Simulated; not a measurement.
# Charge states of Mg_B in BP

Mg on a B site (Mg_B) in BP (F4̄3m), in a supercell of 54 atoms. The total energies were computed with r²SCAN. Formation energies are given with chemical potentials of the pure elements. For B that is the B-rich limit. Other conditions shift all charge states alike, by an amount that depends on the compounds of Mg too. Each straight piece belongs to one charge state, whose charge is the slope; dots mark the transition levels.

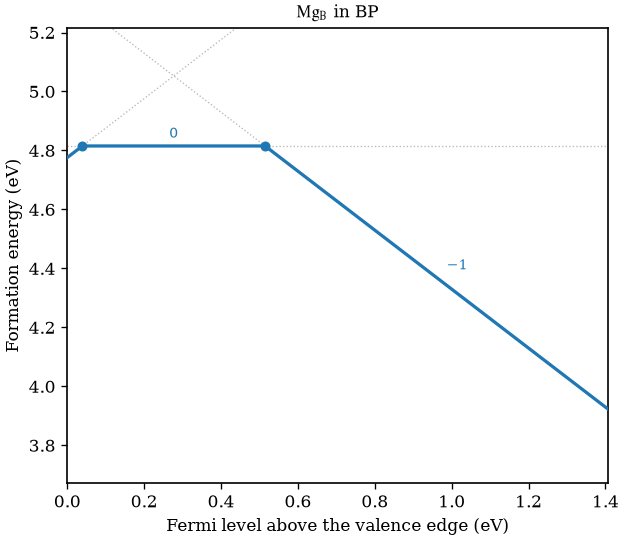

As the Fermi level rises through the gap, the lowest state goes +1 → 0 → −1. The transition levels are ε(+1/0) = 0.04 eV and ε(0/−1) = 0.51 eV above the valence edge. ε(+1/0) lies so close to a band edge that a cell of 54 atoms can't tell it from a shallow level.

Charge states from +1 to −1 were run. The corrections for finite cell size reach 0.27 eV. The gap is 1.41 eV in r²SCAN, as a rule still less than the measured one. The chemical potential of Mg is that of the pure element; where a compound with the host's elements holds it more firmly, the true limit is lower, which raises all these energies alike and leaves the levels alone.

Wall times in the study that this comes from, which may hold more runs than are used here, all on 4 threads of Arm Neoverse V2, shared host:

| run | level | formula | atoms | charge | k-mesh | cutoff | runs | wall time |
| --- | --- | --- | --- | --- | --- | --- | --- | --- |
| relaxation of atoms | r2SCAN | MgB26P27 | 54 | -1 | 2×2×2 | 500 eV | 1 | 2.6 min |
| relaxation of atoms | r2SCAN, spin-polarised | MgB26P27 | 54 | 0 | 2×2×2 | 500 eV | 1 | 11 min |
| relaxation of atoms | r2SCAN | MgB26P27 | 54 | +1 | 2×2×2 | 500 eV | 1 | 3.9 min |
| relaxation of atoms | r2SCAN, spin-polarised | MgB26P27 | 54 | +1 | 2×2×2 | 500 eV | 1 | 8.7 min |
| relaxation of atoms | r2SCAN | BP | 2 | 0 | 6×6×6 | 500 eV | 1 | 1 s |
| SCF, from a saved state | r2SCAN | MgB26P27 | 54 | -1 | 2×2×2 | 500 eV | 1 | 26 s |
| SCF, from a saved state | r2SCAN, spin-polarised | MgB26P27 | 54 | 0 | 2×2×2 | 500 eV | 3 | 2.1 to 4.5 min each |
| SCF and fields at the nuclei, from a saved state | r2SCAN, spin-polarised | MgB26P27 | 54 | 0 | 2×2×2 | 500 eV | 1 | 54 s |
| SCF, from a saved state | r2SCAN | MgB26P27 | 54 | +1 | 2×2×2 | 500 eV | 1 | 27 s |
| SCF and fields at the nuclei, from a saved state | r2SCAN, spin-polarised | MgB26P27 | 54 | +1 | 2×2×2 | 500 eV | 1 | 54 s |
| SCF and bands | r2SCAN | BP | 2 | 0 | 6×6×6 | 500 eV | 1 | 1.9 s |
| place-levels (post-processing) | r2SCAN | MgB26P27 | 54 | 0 | – | – | 1 | 0.43 s |

Each time is that of one step. Some steps read the files of earlier runs, which need not all be listed here.
